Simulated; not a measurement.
# Si: freezing in a mode, part 2 of 2

The task, for Si: trace the energy along mode 4.

DFT LDA, scalar-relativistic, plane waves, PAW. The steps go on from the part before.

### Step 7. Point x = 0.075 Å

Input file input.yaml:

```yaml
crystal:
  lattice:
    - [-3.2836945433, 3.2836945433, 3.2836945433]
    - [3.2836945433, -3.2836945433, 3.2836945433]
    - [3.2836945433, 3.2836945433, -3.2836945433]
  atoms:
    - { symbol: Si, position: [0.2050840198, 0.2050100454, 0.2084441345] }
    - { symbol: Si, position: [0.4920634147, -0.0082426006, 0.2915597365] }
    - { symbol: Si, position: [0.3013543652, 0.4946787708, 0.0] }
    - { symbol: Si, position: [-0.0060494452, 0.2862245244, 0.5002320409] }
    - { symbol: Si, position: [0.7945495162, 0.8053799323, 0.7919587267] }
    - { symbol: Si, position: [0.4975466076, 0.0083809921, 0.7078093299] }
    - { symbol: Si, position: [0.7159037719, 0.5114200634, 0.0] }
    - { symbol: Si, position: [-0.0004522502, 0.6971482721, 0.4999960316] }
basis:
  ecutwfc: 420
kpoints:
  mp_grid: { grid: [8, 8, 8] }
hamiltonian:
  xc: lda
scf:
  occupations: { method: gaussian, width: 0.15 }
output:
  forces: true
  stress: true
  eigenvalues: true
```

Run with:

```
$ dft run input.yaml --threads 2 --pin off --max-ram 5120MiB --backend cpu --events-out ev --progress --plain --runs-dir out
```

Log, cut to the lines that bear on the results:

```text
[...]
SCF converged after 6 iterations
Free energy (F): -4868.190272 eV
[...]
E sigma→0 (E₀):  -4868.184182 eV
Entropy (-TS):   -0.012180 eV (-1.522 meV/atom)
Fermi energy:    7.705156 eV
[...]
--- Forces (eV/Å), atoms counted from 1 ---
  atom   1  Si    -0.03352920    -0.03221623     0.02189878
  atom   2  Si     0.03191506     0.02916665     0.09011588
  atom   3  Si     0.08919617    -0.08900225    -0.00323933
  atom   4  Si     0.01999308    -0.01938331     0.12286923
  atom   5  Si    -0.06887060     0.11641284    -0.09180687
  atom   6  Si    -0.10834697     0.05611332    -0.02369972
  atom   7  Si    -0.00091974     0.01176075    -0.18739363
  atom   8  Si     0.07056540    -0.07285559     0.07125519
[...]
--- Stress (GPa, compression-positive) ---
       -0.093890      -0.280625       0.145622
       -0.280625      -0.082167      -0.141530
        0.145622      -0.141530      -0.089276
  P = ⅓ Tr σ = -0.0884 GPa (-0.884 kbar)
--- Band table (eV; the first three rows and the last of 260) ---
  k-point 0: bands = ["-5.1822", "-0.6787", "-0.3119", "-0.3075", "-0.3006", "1.1728", "1.1797", "1.1884", "2.6110", "2.6128", "3.4493", "3.4986", "3.5219", "6.2433", "6.2461", "6.8931", "9.3987", "9.4033", "9.4208", "11.4734", "11.4831", "11.5125", "13.1443", "13.1484"]
[...]
```

Wall time 97 s (2 threads of AMD EPYC (Zen 3), shared host); peak memory 0.92 GiB.

### Step 8. x = 0.300 Å

Input file input.yaml:

```yaml
crystal:
  lattice:
    - [-3.2836945433, 3.2836945433, 3.2836945433]
    - [3.2836945433, -3.2836945433, 3.2836945433]
    - [3.2836945433, 3.2836945433, -3.2836945433]
  atoms:
    - { symbol: Si, position: [0.2068849538, 0.2065890562, 0.2203254123] }
    - { symbol: Si, position: [0.4682536586, -0.0329704025, 0.2796900713] }
    - { symbol: Si, position: [0.3188685862, 0.4787150833, 0.0] }
    - { symbol: Si, position: [-0.0241977808, 0.2583492232, 0.5009281634] }
    - { symbol: Si, position: [0.7916491904, 0.8349708547, 0.7812860325] }
    - { symbol: Si, position: [0.4901864306, 0.0335239684, 0.7177861941] }
    - { symbol: Si, position: [0.7501639623, 0.5456802538, 0.0] }
    - { symbol: Si, position: [-0.001809001, 0.6751419629, 0.4999841264] }
basis:
  ecutwfc: 420
kpoints:
  mp_grid: { grid: [8, 8, 8] }
hamiltonian:
  xc: lda
scf:
  occupations: { method: gaussian, width: 0.15 }
output:
  forces: true
  stress: true
  eigenvalues: true
  write_density: true
  write_potential: true
  elf: true
  volumetric_format: npy
```

Run with:

```
$ dft run input.yaml --threads 2 --pin off --max-ram 5120MiB --backend cpu --events-out ev --progress --plain --runs-dir out
```

Log, cut to the lines that bear on the results:

```text
[...]
SCF converged after 6 iterations
Free energy (F): -4867.770634 eV
[...]
E sigma→0 (E₀):  -4867.764506 eV
Entropy (-TS):   -0.012256 eV (-1.532 meV/atom)
Fermi energy:    7.731238 eV
[...]
--- Forces (eV/Å), atoms counted from 1 ---
  atom   1  Si    -0.17927966    -0.15516205     0.05140634
  atom   2  Si     0.13999582     0.13121339     0.24934922
  atom   3  Si     0.31038778    -0.31392491     0.04152155
  atom   4  Si     0.06046395    -0.00885337     0.48216703
  atom   5  Si    -0.35592717     0.49288345    -0.26559571
  atom   6  Si    -0.41255831     0.15733728    -0.11667263
  atom   7  Si     0.00965283     0.13848772    -0.81130235
  atom   8  Si     0.42727399    -0.44199477     0.36912180
[...]
--- Stress (GPa, compression-positive) ---
       -1.387572      -0.980338       0.562208
       -0.980338      -1.068361      -0.558821
        0.562208      -0.558821      -1.267810
  P = ⅓ Tr σ = -1.2412 GPa (-12.412 kbar)
--- Band table (eV; the first three rows and the last of 260) ---
  k-point 0: bands = ["-5.1751", "-0.6052", "-0.2794", "-0.2523", "-0.2504", "1.1072", "1.1749", "1.2126", "2.6536", "2.6817", "3.3019", "3.5019", "3.6435", "6.3599", "6.4046", "6.9907", "9.1445", "9.2741", "9.3666", "11.5701", "11.6138", "11.7568", "13.0061", "13.0340"]
[...]
```

Wall time 2.4 min (2 threads of AMD EPYC (Zen 3), shared host); peak memory 0.91 GiB.

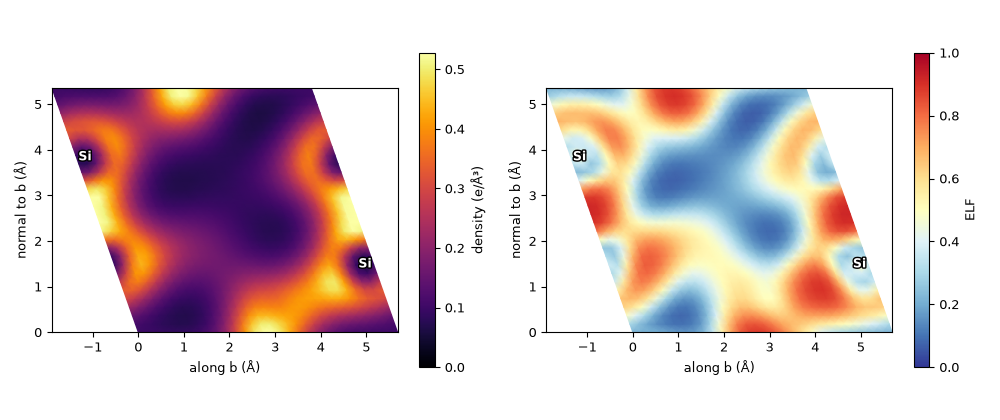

Density (left) and ELF (right) in a lattice plane of the grid's cell (edges 5.69 and 5.69 Å, at 0.468 of the third edge), which holds Si. Only atoms in the plane are labelled. Both are smooth fields of the valence electrons: close to the nuclei they are not physical.

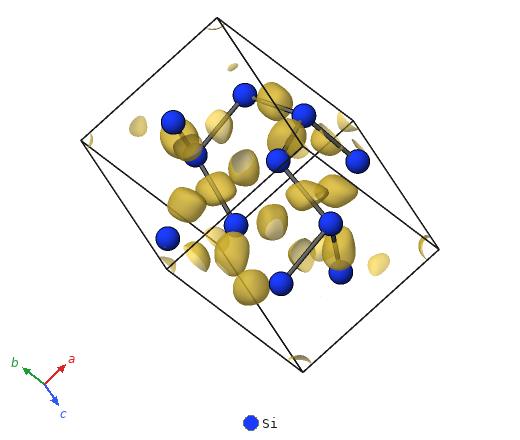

Surface of ELF = 0.85, drawn in one cell.

Outside the cores ELF peaks at 0.95 on the Si–Si line, 1.0 Å from Si.

### Step 9. x = -0.225 Å

Input file input.yaml:

```yaml
crystal:
  lattice:
    - [-3.2836945433, 3.2836945433, 3.2836945433]
    - [3.2836945433, -3.2836945433, 3.2836945433]
    - [3.2836945433, 3.2836945433, -3.2836945433]
  atoms:
    - { symbol: Si, position: [0.2026827745, 0.2029046977, 0.1926024306] }
    - { symbol: Si, position: [0.523809756, 0.0247278019, 0.3073859566] }
    - { symbol: Si, position: [0.2780020705, 0.5159636875, 0.0] }
    - { symbol: Si, position: [0.0181483356, 0.3233915927, 0.4993038774] }
    - { symbol: Si, position: [0.7984166174, 0.7659253691, 0.8061889858] }
    - { symbol: Si, position: [0.5073601771, -0.0251429763, 0.6945068443] }
    - { symbol: Si, position: [0.6702235182, 0.4657398097, 0.0] }
    - { symbol: Si, position: [0.0013567507, 0.7264900177, 0.5000119052] }
basis:
  ecutwfc: 420
kpoints:
  mp_grid: { grid: [8, 8, 8] }
hamiltonian:
  xc: lda
scf:
  occupations: { method: gaussian, width: 0.15 }
output:
  forces: true
  stress: true
  eigenvalues: true
```

Run with:

```
$ dft run input.yaml --threads 2 --pin off --max-ram 5120MiB --backend cpu --events-out ev --progress --plain --runs-dir out
```

Log, cut to the lines that bear on the results:

```text
[...]
SCF converged after 6 iterations
Free energy (F): -4867.981331 eV
[...]
E sigma→0 (E₀):  -4867.975412 eV
Entropy (-TS):   -0.011839 eV (-1.480 meV/atom)
Fermi energy:    7.726717 eV
[...]
--- Forces (eV/Å), atoms counted from 1 ---
  atom   1  Si     0.05371707     0.07684705    -0.09213003
  atom   2  Si    -0.09983427    -0.06738769    -0.36236986
  atom   3  Si    -0.27029368     0.26312313     0.03882954
  atom   4  Si    -0.08629705     0.13762776    -0.34465891
  atom   5  Si     0.09732322    -0.30173583     0.37540952
  atom   6  Si     0.35461013    -0.22083017     0.05612634
  atom   7  Si     0.01099008     0.09260857     0.47255455
  atom   8  Si    -0.06022398     0.01976297    -0.14376181
[...]
--- Stress (GPa, compression-positive) ---
       -0.751021       0.761673      -0.352478
        0.761673      -0.705884       0.330958
       -0.352478       0.330958      -0.788673
  P = ⅓ Tr σ = -0.7485 GPa (-7.485 kbar)
--- Band table (eV; the first three rows and the last of 260) ---
  k-point 0: bands = ["-5.1760", "-0.6384", "-0.3246", "-0.2608", "-0.2487", "1.1373", "1.1470", "1.2484", "2.6258", "2.6427", "3.4341", "3.4413", "3.5859", "6.3056", "6.3283", "6.9410", "9.2671", "9.3581", "9.3989", "11.4742", "11.5779", "11.6694", "13.0743", "13.1157"]
[...]
```

Wall time 2.1 min (2 threads of AMD EPYC (Zen 3), shared host); peak memory 0.91 GiB.

### Step 10. Point x = 0.150 Å

Input file input.yaml:

```yaml
crystal:
  lattice:
    - [-3.2836945433, 3.2836945433, 3.2836945433]
    - [3.2836945433, -3.2836945433, 3.2836945433]
    - [3.2836945433, 3.2836945433, -3.2836945433]
  atoms:
    - { symbol: Si, position: [0.2056843312, 0.2055363823, 0.2124045604] }
    - { symbol: Si, position: [0.4841268293, -0.0164852012, 0.2876031814] }
    - { symbol: Si, position: [0.3071924389, 0.4893575416, 0.0] }
    - { symbol: Si, position: [-0.0120988904, 0.2769327574, 0.5004640817] }
    - { symbol: Si, position: [0.7935827409, 0.8152435731, 0.788401162] }
    - { symbol: Si, position: [0.4950932153, 0.0167619842, 0.7111349513] }
    - { symbol: Si, position: [0.7273238354, 0.5228401269, 0.0] }
    - { symbol: Si, position: [-0.0009045005, 0.6898128357, 0.4999920632] }
basis:
  ecutwfc: 420
kpoints:
  mp_grid: { grid: [8, 8, 8] }
hamiltonian:
  xc: lda
scf:
  occupations: { method: gaussian, width: 0.15 }
output:
  forces: true
  stress: true
  eigenvalues: true
```

Run with:

```
$ dft run input.yaml --threads 2 --pin off --max-ram 5120MiB --backend cpu --events-out ev --progress --plain --runs-dir out
```

Log, cut to the lines that bear on the results:

```text
Warning: RAYON_NUM_THREADS=2 ignored (pool sized by the plan → 2); use --threads N
[...]
[... 3 set-up lines as earlier in the session ...]
[...]
Crystal: 8 atoms, lattice volume = 141.628 Å³
Basis set: ecut = 420 eV, 2779 PW (Γ)
Bands: 24, of which v1, the nominal top of the filled ones, is band 16 counted from 1 (15 counted from 0)
[... 2 set-up lines as earlier in the session ...]
k-points: 260 of 512 (time reversal used)
[...]
SCF iter   1: F=—  HF=-4868.111972 eV  |F-HF|=—  |Δ(HF+E_count)|=         —  Δρ=4.05e-3  dr2=1.93e-2  ethr=1.77e-3  ⟨swp⟩=6.9  Hψ=36029  notcnv=0
[...]
SCF iter   6: F=-4868.106746 eV  HF=-4868.106746 eV  |F-HF|=6.22e-10  |Δ(HF+E_count)|=   7.13e-9  Δρ=8.43e-7  dr2=1.57e-9  ethr=3.13e-10  ⟨swp⟩=9.2  Hψ=28994  notcnv=0
[...]
SCF converged after 6 iterations
Free energy (F): -4868.106746 eV
[...]
E sigma→0 (E₀):  -4868.100610 eV
Entropy (-TS):   -0.012272 eV (-1.534 meV/atom)
Fermi energy:    7.713892 eV
[...]
--- Forces (eV/Å), atoms counted from 1 ---
  atom   1  Si    -0.07702029    -0.07055504     0.03744453
  atom   2  Si     0.06645090     0.06290520     0.16041611
  atom   3  Si     0.17188854    -0.17119178     0.00297596
  atom   4  Si     0.03780385    -0.02806189     0.24737305
  atom   5  Si    -0.15284076     0.24090502    -0.16444980
  atom   6  Si    -0.21414703     0.09951441    -0.04909756
  atom   7  Si     0.00147023     0.04007037    -0.39025267
  atom   8  Si     0.16640013    -0.17359410     0.15558858
[...]
--- Stress (GPa, compression-positive) ---
       -0.365070      -0.547802       0.295338
       -0.547802      -0.306726      -0.288482
        0.295338      -0.288482      -0.340789
  P = ⅓ Tr σ = -0.3375 GPa (-3.375 kbar)
--- Band table (eV; the first three rows and the last of 260) ---
[... band rows left out ...]
[...]
```

Wall time 2 min (2 threads of AMD EPYC (Zen 3), shared host); peak memory 0.91 GiB.

### Step 11. All points together

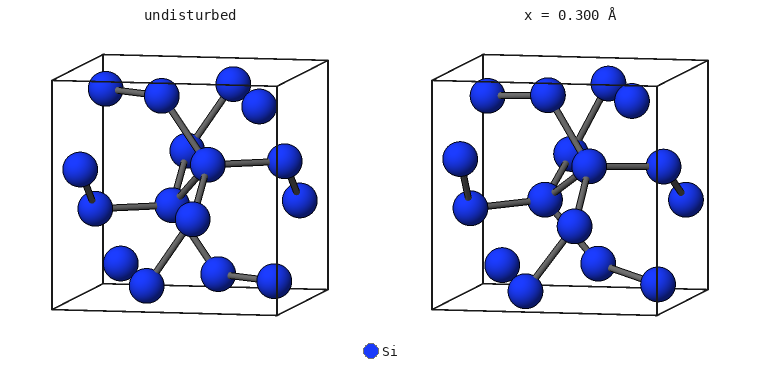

The undisturbed cell and the costliest point of the scan, at one scale, with neighbouring cells.

Collected from the runs (energy zero: the undisturbed cell):

| x (Å) | ΔE (meV/cell) | force along the mode (eV/Å) | pressure (GPa) |
| --- | --- | --- | --- |
| -0.300 | 413.9 | 2.665 | -1.3 |
| -0.225 | 236.5 | 2.057 | -0.7 |
| -0.150 | 106.6 | 1.402 | -0.3 |
| 0.000 | 0.0 | 0.000 | 0.0 |
| 0.075 | 27.6 | -0.738 | -0.1 |
| 0.150 | 111.1 | -1.491 | -0.3 |
| 0.225 | 251.2 | -2.244 | -0.7 |
| 0.300 | 447.2 | -2.976 | -1.2 |

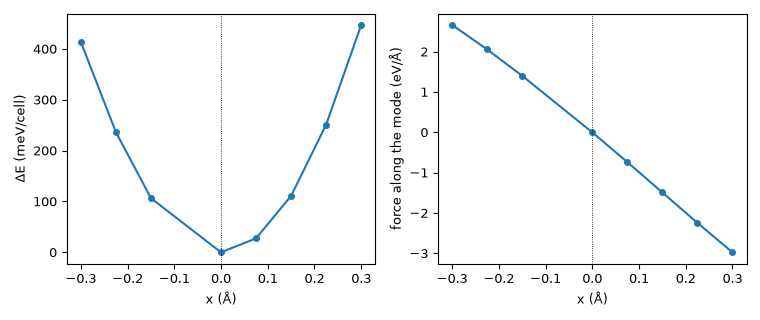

ΔE and force along the mode along the scan.

### Step 12. Results

What follows sums up all 2 parts.

| quantity | value |
| --- | --- |
| harmonic wavenumber of the mode | 153 cm⁻¹ |
| the same from the force at an amplitude of 0.075 Å | 154 cm⁻¹ |

In words: The force at the smallest amplitude gives 154 cm⁻¹ against 153 cm⁻¹ from the phonon run, so the curve is close to a parabola there. No sampled point lies below the undisturbed cell.
